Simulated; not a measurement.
# MoSe2: what the settings do to the optical spectrum

Aim: to see which settings the spectrum of MoSe2 depends on, and what each costs. The cell comes from an older database entry, whose edges can differ from later determinations, mostly by under a per cent.

Main program and level: unnamed code; DFT, PBE, plane-wave PAW, default files, scalar-relativistic, independent-particle optical response without local fields.

The database entry behind the starting cell has ideal inner coordinates that were not refined, so it need not match the best structure at ambient conditions.

### Step 1. The structure

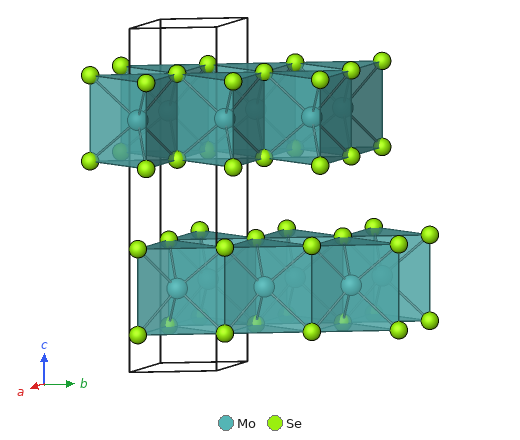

The cell as given, slightly off an axis (molybdenum teal, selenium green). 2×3×1 cells are drawn. Some periodic images of atoms are drawn too.

### Step 2. Spectrum

The spectrum is a sum over vertical transitions between filled and empty bands at the fixed density, so many empty bands are needed.

File input.yaml:

```yaml
crystal:
  lattice:
    - [3.288, 0.0, 0.0]
    - [-1.644, 2.8474915276, 0.0]
    - [0.0, 0.0, 12.9]
  atoms:
    - { symbol: Mo, position: [0.6666666667, 0.3333333333, 0.75] }
    - { symbol: Mo, position: [0.3333333333, 0.6666666667, 0.25] }
    - { symbol: Se, position: [0.6666666667, 0.3333333333, 0.375] }
    - { symbol: Se, position: [0.3333333333, 0.6666666667, 0.875] }
    - { symbol: Se, position: [0.6666666667, 0.3333333333, 0.125] }
    - { symbol: Se, position: [0.3333333333, 0.6666666667, 0.625] }
kpoints:
  mp_grid: { grid: [8, 8, 2] }
scf:
  occupations: { method: fixed }
hamiltonian:
  xc: pbe
  pseudopotentials: { kind: paw }
output:
  optics:
    e_range: [0, 14]
    de: 0.05
    sigma: 0.1
    nscf_kmesh: { grid: [9, 9, 2] }
    bands: { spectra_wanted_up_to: 14 }
```

Launch:

```sh
dft run input.yaml --threads 4 --pin off --max-ram 8192MiB --backend cpu --events-out ev --progress --plain --runs-dir out
```

Numbers of over 12 decimals in the logs are rounded to 6 here.

The program printed:

```text
[...]
Crystal: 6 atoms, lattice volume = 120.777 Å³
Basis set: ecut = 420 eV, 2395 PW (Γ)
Bands: 56, of which v1, the nominal top of the filled ones, is band 46 counted from 1 (45 counted from 0)
[...]
Space group: P63/mmc (ITA 194), of the structure as read, at distance tolerance 4.9e-5 Å
k-points: 20 of 128
[...]
preconditioner: auto → Resta (q_TF=auto, 2.607 Å⁻¹)  ε∞=6.3  [insulator: Δε(μ)=0.945 eV  Ē_g=8.804 eV  n_scr=40 (ndim 8)  ℏωp=20.3 eV  f_vac=0.059  ε∞_Penn≈6.3]
[...]
SCF 1 converged in 10 iterations: F = -31792.218890 eV  dr2 = 7.53e-12
[...]
SCF converged after 10 iterations
Free energy (F): -31792.218890 eV
[...]
Fermi energy:    12.587282 eV
[...]
(head of the table of spectra)
# eps_inf(xx yy zz) = 17.277952 17.277952 10.525423
# eps_inf_bands = all
# eps_inf_summed_bands(xx yy zz) = 17.208713 17.208713 10.461590
# eps_inf_completed(xx yy zz) = 17.277952 17.277952 10.525423
# k_sum = mesh_cells
# eps2_relative_error = 0.0007
# eps_inf_relative_error = 0.0039
# f_sum_n_eff(xx yy zz) = 44.769148 44.769148 45.187734 of n_electrons = 92.000000
# f_sum_n_eff_momentum_only(xx yy zz) = 40.277019 40.277019 40.393368
# n_bands = 90
# n_bands_set_by = photon_energy
# valid_up_to_ev = 20.512218
# evaluated_top_ev = 86.700000
# all_electron_strengths = true
# band_completion = completed
# lanczos_steps = 6
# wanted_up_to_ev = 14.000000
# change_inside_cells = 0.0008 (estimated)
```

Wall time 3 min (4 threads of Intel Xeon at 2.50GHz (Skylake/Cascade Lake), shared host); peak memory 1.6 GiB.

Read-outs, printed or worked out from the files:

```
electronic dielectric constant ε∞, mean over x, y and z (by symmetry where fewer were run)                                                          : 15.03
absorption onset, first axis (α over 10⁴ cm⁻¹, or the direct gap if that lies higher)                                                               : 1.377 eV
main peak of Im epsilon, first axis                                                                                                                 : 2.772 eV
photocurrent from vertical transitions in a film 500 nm thick on a perfect mirror (two passes), AM1.5G, no front reflection, all carriers collected : 33.69 mA/cm²
least direct gap on the mesh                                                                                                                        : 1.377 eV
bands summed                                                                                                                                        : 90
spectra valid up to                                                                                                                                 : 20.51 eV
program's estimate of the k-sum error in Im epsilon                                                                                                 : 0.07 %
electrons in the f-sum                                                                                                                              : 44.77
```

The Im ε has structure finer than the step of the table below, so its rows give means over 1 eV, whole bins alone (the curve runs from 0 to 14 eV). Peaks (eV: height): E ∥ x or y 2.8: 29.5, 4.2: 20.2, 9.9: 6.32; E ∥ z 2.4: 8.32, 4.8: 24.9, 5.5: 19.8, 8.8: 10.1.

Im ε against photon energy; means over each step:

```csv
photon energy (eV),E ∥ x or y,E ∥ z
1,0.552,2.2e-4
2,13.1,2.34
3,22.9,5.58
4,16.1,6.96
5,11.8,19.6
6,7.89,9.81
7,4.08,6.53
8,2.23,6.75
9,3.76,8.38
10,5.50,5.84
11,4.46,4.38
12,2.89,2.48
13,2.37,1.90
```

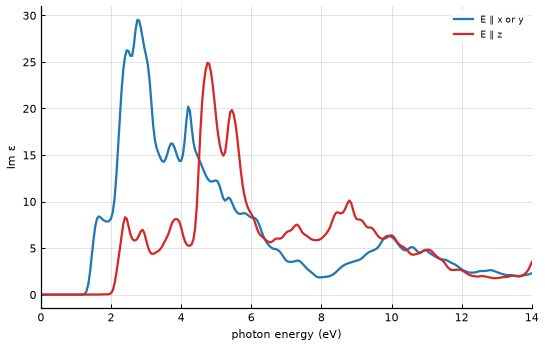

Im ε, plotted against photon energy.

### Step 3. Scissors of 0.4 eV

The gap is opened by hand; the transitions move up and the static response falls.

Edit input.yaml of step 2 so:

```diff
@@ -24,2 +24,3 @@
     sigma: 0.1
+    scissors: 0.4
     nscf_kmesh: { grid: [9, 9, 2] }
```

The program printed:

```text
[...]
Crystal: 6 atoms, lattice volume = 120.777 Å³
Basis set: ecut = 420 eV, 2395 PW (Γ)
Bands: 56, of which v1, the nominal top of the filled ones, is band 46 counted from 1 (45 counted from 0)
[...]
k-points: 20 of 128
[...]
SCF 1 converged in 10 iterations: F = -31792.218890 eV  dr2 = 7.53e-12
[...]
SCF converged after 10 iterations
Free energy (F): -31792.218890 eV
[...]
Fermi energy:    12.587282 eV
[...]
(head of the table of spectra)
# eps_inf(xx yy zz) = 15.488837 15.488837 9.807041
# eps_inf_bands = all
# eps_inf_summed_bands(xx yy zz) = 15.416950 15.416950 9.740198
# eps_inf_completed(xx yy zz) = 15.488837 15.488837 9.807041
# k_sum = mesh_cells
# eps2_relative_error = 0.0007
# eps_inf_relative_error = 0.0039
# f_sum_n_eff(xx yy zz) = 44.456834 44.456834 44.915563 of n_electrons = 92.000000
# f_sum_n_eff_momentum_only(xx yy zz) = 40.080788 40.080788 40.228815
# n_bands = 88
# n_bands_set_by = photon_energy
# valid_up_to_ev = 19.633263
# evaluated_top_ev = 86.650000
# all_electron_strengths = true
# band_completion = completed
# lanczos_steps = 6
# wanted_up_to_ev = 14.000000
# change_inside_cells = 0.0009 (estimated)
```

Wall time 2.8 min (4 threads); peak memory 1.6 GiB.

This step gave:

- electronic dielectric constant ε∞, mean over x, y and z (by symmetry where fewer were run): 13.59
- absorption onset, first axis (α over 10⁴ cm⁻¹, or the direct gap if that lies higher): 1.777 eV
- main peak of Im epsilon, first axis: 3.172 eV
- photocurrent from vertical transitions in a film 500 nm thick on a perfect mirror (two passes), AM1.5G, no front reflection, all carriers collected: 20.25 mA/cm²
- least direct gap on the mesh: 1.777 eV
- bands summed: 88
- spectra valid up to: 19.63 eV
- electrons in the f-sum: 44.46

The Im ε, E ∥ x or y has structure finer than the step of the table below, so its rows give means over 1 eV, whole bins alone (the curve runs from 0 to 14 eV). Peaks (eV: height): base run 2.8: 29.5, 4.2: 20.2, 9.9: 6.32; scissors of 0.4 eV 3.1: 29.5, 4.6: 20.2, 10.3: 6.32.

The runs together, line E ∥ x or y. Table of Im ε, E ∥ x or y by photon energy; means over each step:

```
photon energy (eV)  base run  scissors of 0.4 eV
                 1     0.552                   0
                 2      13.1                5.41
                 3      22.9                24.4
                 4      16.1                15.9
                 5      11.8                14.6
                 6      7.89                9.32
                 7      4.08                5.38
                 8      2.23                2.76
                 9      3.76                2.89
                10      5.50                5.20
                11      4.46                4.90
                12      2.89                3.53
                13      2.37                2.48
```

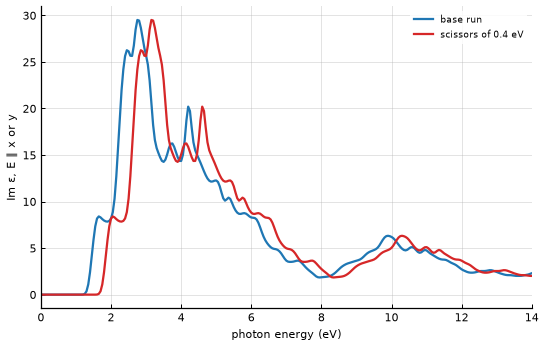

Im ε, E ∥ x or y, plotted against photon energy.

ε∞ goes from 15.0 to 13.6, the least direct gap goes from 1.38 to 1.78 eV, the onset goes from 1.38 to 1.78 eV and the main peak goes from 2.77 to 3.17 eV, at about the same cost.

### Step 4. Scissors of 0.8 eV

Edit input.yaml of step 3 so:

```diff
@@ -24,3 +24,3 @@
     sigma: 0.1
-    scissors: 0.4
+    scissors: 0.8
     nscf_kmesh: { grid: [9, 9, 2] }
```

The program printed:

```text
[...]
Crystal: 6 atoms, lattice volume = 120.777 Å³
Basis set: ecut = 420 eV, 2395 PW (Γ)
Bands: 56, of which v1, the nominal top of the filled ones, is band 46 counted from 1 (45 counted from 0)
[...]
k-points: 20 of 128
[...]
SCF 1 converged in 10 iterations: F = -31792.218890 eV  dr2 = 7.53e-12
[...]
SCF converged after 10 iterations
Free energy (F): -31792.218890 eV
[...]
Fermi energy:    12.587282 eV
[...]
(head of the table of spectra)
# eps_inf(xx yy zz) = 14.102858 14.102858 9.205560
# eps_inf_bands = all
# eps_inf_summed_bands(xx yy zz) = 14.029501 14.029501 9.137637
# eps_inf_completed(xx yy zz) = 14.102858 14.102858 9.205560
# k_sum = mesh_cells
# eps2_relative_error = 0.0007
# eps_inf_relative_error = 0.0039
# f_sum_n_eff(xx yy zz) = 44.300922 44.300922 44.779588 of n_electrons = 92.000000
# f_sum_n_eff_momentum_only(xx yy zz) = 39.980928 39.980928 40.142617
# n_bands = 87
# n_bands_set_by = photon_energy
# valid_up_to_ev = 19.801768
# evaluated_top_ev = 86.150000
# all_electron_strengths = true
# band_completion = completed
# lanczos_steps = 6
# wanted_up_to_ev = 14.000000
# change_inside_cells = 0.0008 (estimated)
```

Run time: 2.7 min. Hardware: 4 threads; peak memory 1.6 GiB; 9.9 min of CPU time.

Numbers from this step:

- electronic dielectric constant ε∞, mean over x, y and z (by symmetry where fewer were run): 12.47
- absorption onset, first axis (α over 10⁴ cm⁻¹, or the direct gap if that lies higher): 2.177 eV
- main peak of Im epsilon, first axis: 3.572 eV
- photocurrent from vertical transitions in a film 500 nm thick on a perfect mirror (two passes), AM1.5G, no front reflection, all carriers collected: 11.02 mA/cm²
- least direct gap on the mesh: 2.177 eV
- bands summed: 87
- spectra valid up to: 19.80 eV
- electrons in the f-sum: 44.30

The Im ε, E ∥ x or y has structure finer than the step of the table below, so its rows give means over 1 eV, whole bins alone (the curve runs from 0 to 14 eV). Peaks (eV: height): base run 2.8: 29.5, 4.2: 20.2, 9.9: 6.32; scissors of 0.8 eV 3.5: 29.5, 5.0: 20.2, 10.7: 6.32.

The runs together, line E ∥ x or y. Im ε, E ∥ x or y against photon energy; means over each step:

| photon energy (eV) | base run | scissors of 0.8 eV |
| --- | --- | --- |
| 1 | 0.552 | 0 |
| 2 | 13.1 | 2.10 |
| 3 | 22.9 | 16.8 |
| 4 | 16.1 | 20.6 |
| 5 | 11.8 | 15.8 |
| 6 | 7.89 | 10.8 |
| 7 | 4.08 | 7.12 |
| 8 | 2.23 | 3.63 |
| 9 | 3.76 | 2.28 |
| 10 | 5.50 | 4.17 |
| 11 | 4.46 | 5.49 |
| 12 | 2.89 | 4.19 |
| 13 | 2.37 | 2.67 |

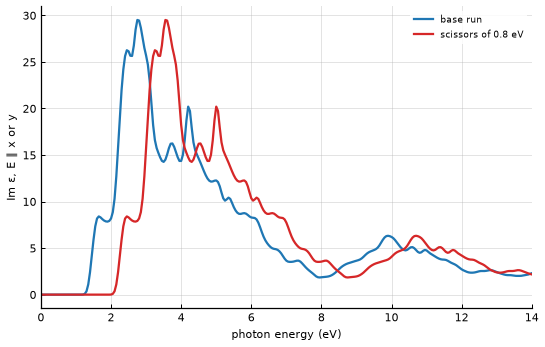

Im ε, E ∥ x or y, plotted against photon energy.

ε∞ goes from 15.0 to 12.5, the least direct gap goes from 1.38 to 2.18 eV, the onset goes from 1.38 to 2.18 eV and the main peak goes from 2.77 to 3.57 eV, at about the same cost.

### Step 5. Scissors of 1.2 eV

A scissors shift moves all empty bands up rigidly, as a cheap stand-in for the quasiparticle correction.

Edit input.yaml of step 4 so:

```diff
@@ -24,3 +24,3 @@
     sigma: 0.1
-    scissors: 0.8
+    scissors: 1.2
     nscf_kmesh: { grid: [9, 9, 2] }
```

The program printed:

```text
[...]
Crystal: 6 atoms, lattice volume = 120.777 Å³
Basis set: ecut = 420 eV, 2395 PW (Γ)
Bands: 56, of which v1, the nominal top of the filled ones, is band 46 counted from 1 (45 counted from 0)
[...]
k-points: 20 of 128
[...]
SCF 1 converged in 10 iterations: F = -31792.218890 eV  dr2 = 7.53e-12
[...]
SCF converged after 10 iterations
Free energy (F): -31792.218890 eV
[...]
Fermi energy:    12.587282 eV
[...]
(head of the table of spectra)
# eps_inf(xx yy zz) = 12.988823 12.988823 8.691656
# eps_inf_bands = all
# eps_inf_summed_bands(xx yy zz) = 12.911759 12.911759 8.620699
# eps_inf_completed(xx yy zz) = 12.988823 12.988823 8.691656
# k_sum = mesh_cells
# eps2_relative_error = 0.0007
# eps_inf_relative_error = 0.0040
# f_sum_n_eff(xx yy zz) = 43.986845 43.986845 44.471719 of n_electrons = 92.000000
# f_sum_n_eff_momentum_only(xx yy zz) = 39.780356 39.780356 39.937064
# n_bands = 85
# n_bands_set_by = photon_energy
# valid_up_to_ev = 18.720876
# evaluated_top_ev = 85.400000
# all_electron_strengths = true
# band_completion = completed
# lanczos_steps = 6
# wanted_up_to_ev = 14.000000
# change_inside_cells = 0.0008 (estimated)
```

Run time: 2.5 min. Hardware: 4 threads; peak memory 1.5 GiB; 9.4 min of CPU time.

Numbers from this step:

| Item | Value |
| --- | --- |
| electronic dielectric constant ε∞, mean over x, y and z (by symmetry where fewer were run) | 11.56 |
| absorption onset, first axis (α over 10⁴ cm⁻¹, or the direct gap if that lies higher) | 2.577 eV |
| main peak of Im epsilon, first axis | 3.972 eV |
| photocurrent from vertical transitions in a film 500 nm thick on a perfect mirror (two passes), AM1.5G, no front reflection, all carriers collected | 5.300 mA/cm² |
| least direct gap on the mesh | 2.577 eV |
| bands summed | 85 |
| spectra valid up to | 18.72 eV |
| electrons in the f-sum | 43.99 |

The Im ε, E ∥ x or y has structure finer than the step of the table below, so its rows give means over 1 eV, whole bins alone (the curve runs from 0 to 14 eV). Peaks (eV: height): base run 2.8: 29.5, 4.2: 20.2, 9.9: 6.32; scissors of 1.2 eV 4.0: 29.5, 5.4: 20.2, 11.1: 6.32.

The runs together, line E ∥ x or y. Im ε, E ∥ x or y against photon energy; means over each step:

```csv
photon energy (eV),base run,scissors of 1.2 eV
1,0.552,0
2,13.1,0.0139
3,22.9,8.58
4,16.1,24.9
5,11.8,15.9
6,7.89,12.9
7,4.08,8.73
8,2.23,4.57
9,3.76,2.45
10,5.50,3.31
11,4.46,5.46
12,2.89,4.66
13,2.37,3.17
```

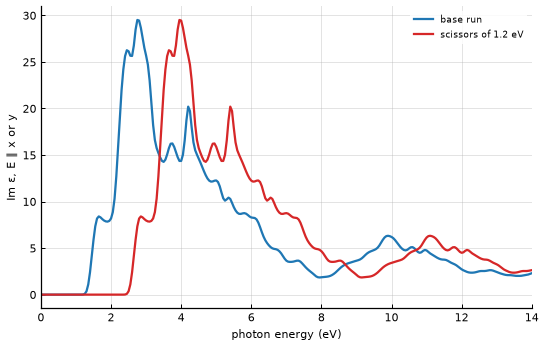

Im ε, E ∥ x or y, plotted against photon energy.

ε∞ goes from 15.0 to 11.6, the least direct gap goes from 1.38 to 2.58 eV, the onset goes from 1.38 to 2.58 eV and the main peak goes from 2.77 to 3.97 eV, at about the same cost.

### Step 6. Scissors of 1.6 eV

Edit input.yaml of step 5 so:

```diff
@@ -24,3 +24,3 @@
     sigma: 0.1
-    scissors: 1.2
+    scissors: 1.6
     nscf_kmesh: { grid: [9, 9, 2] }
```

The program printed:

```text
[...]
Crystal: 6 atoms, lattice volume = 120.777 Å³
Basis set: ecut = 420 eV, 2395 PW (Γ)
Bands: 56, of which v1, the nominal top of the filled ones, is band 46 counted from 1 (45 counted from 0)
[...]
k-points: 20 of 128
[...]
SCF 1 converged in 10 iterations: F = -31792.218890 eV  dr2 = 7.53e-12
[...]
SCF converged after 10 iterations
Free energy (F): -31792.218890 eV
[...]
Fermi energy:    12.587282 eV
[...]
(head of the table of spectra)
# eps_inf(xx yy zz) = 12.068690 12.068690 8.246940
# eps_inf_bands = all
# eps_inf_summed_bands(xx yy zz) = 11.990279 11.990279 8.173672
# eps_inf_completed(xx yy zz) = 12.068690 12.068690 8.246940
# k_sum = mesh_cells
# eps2_relative_error = 0.0007
# eps_inf_relative_error = 0.0040
# f_sum_n_eff(xx yy zz) = 43.828960 43.828960 44.295215 of n_electrons = 92.000000
# f_sum_n_eff_momentum_only(xx yy zz) = 39.677967 39.677967 39.813068
# n_bands = 84
# n_bands_set_by = photon_energy
# valid_up_to_ev = 18.822828
# evaluated_top_ev = 85.450000
# all_electron_strengths = true
# band_completion = completed
# lanczos_steps = 6
# wanted_up_to_ev = 14.000000
# change_inside_cells = 0.0007 (estimated)
```

Elapsed: 2.5 min, on 4 threads; peak memory 1.6 GiB; 9.4 min of CPU time.

Read-outs, printed or worked out from the files:

```
electronic dielectric constant ε∞, mean over x, y and z (by symmetry where fewer were run)                                                          : 10.79
absorption onset, first axis (α over 10⁴ cm⁻¹, or the direct gap if that lies higher)                                                               : 2.977 eV
main peak of Im epsilon, first axis                                                                                                                 : 4.372 eV
photocurrent from vertical transitions in a film 500 nm thick on a perfect mirror (two passes), AM1.5G, no front reflection, all carriers collected : 1.988 mA/cm²
least direct gap on the mesh                                                                                                                        : 2.977 eV
bands summed                                                                                                                                        : 84
spectra valid up to                                                                                                                                 : 18.82 eV
electrons in the f-sum                                                                                                                              : 43.83
```

The Im ε, E ∥ x or y has structure finer than the step of the table below, so its rows give means over 0.5 eV, whole bins alone (the curve runs from 0 to 14 eV). Peaks (eV: height): base run 2.75: 29.5, 4.20: 20.2, 9.90: 6.32; scissors of 1.6 eV 4.35: 29.5, 5.80: 20.2, 11.50: 6.32.

The runs together, line E ∥ x or y. Im ε, E ∥ x or y against photon energy; means over each step:

```
photon energy (eV)  base run  scissors of 1.6 eV
               0.5         0                   0
               1.0   0.00554                   0
               1.5      5.02                   0
               2.0      10.1                   0
               2.5      25.5              6.9e-5
               3.0      24.7                3.37
               3.5      15.2                8.59
               4.0      16.3                23.0
               4.5      15.0                26.7
               5.0      11.7                15.7
               5.5      9.49                15.6
               6.0      8.30                16.3
               6.5      5.56                12.2
               7.0      3.91                9.84
               7.5      3.10                8.50
               8.0      1.95                6.12
               8.5      2.70                4.18
               9.0      3.69                3.33
               9.5      4.89                2.04
              10.0      5.96                2.44
              10.5      4.91                3.53
              11.0      4.52                4.59
              11.5      3.72                6.01
              12.0      2.78                5.03
              12.5      2.48                4.63
              13.0      2.42                3.88
              13.5      2.05                2.99
```

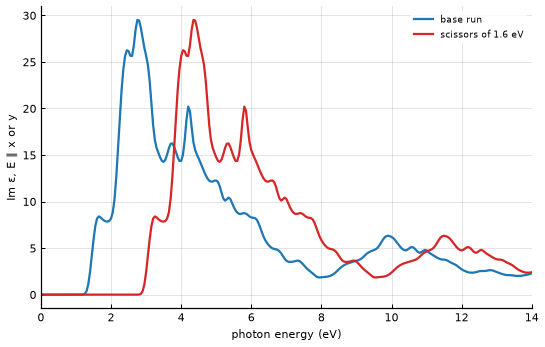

Im ε, E ∥ x or y against photon energy.

ε∞ goes from 15.0 to 10.8, the least direct gap goes from 1.38 to 2.98 eV, the onset goes from 1.38 to 2.98 eV and the main peak goes from 2.77 to 4.37 eV, at about the same cost.

(Part 1 of 2 ends here.)

[Logs are printed without paths, hosts, clocks, repeated set-up lines and the standing remarks that a program may print on its own settings, such as how far it seeks lower states.]

[Hosts, paths, dates, database ids (printed as entryN), source tags and the programs' standing remarks are cut or masked in the printed files.]
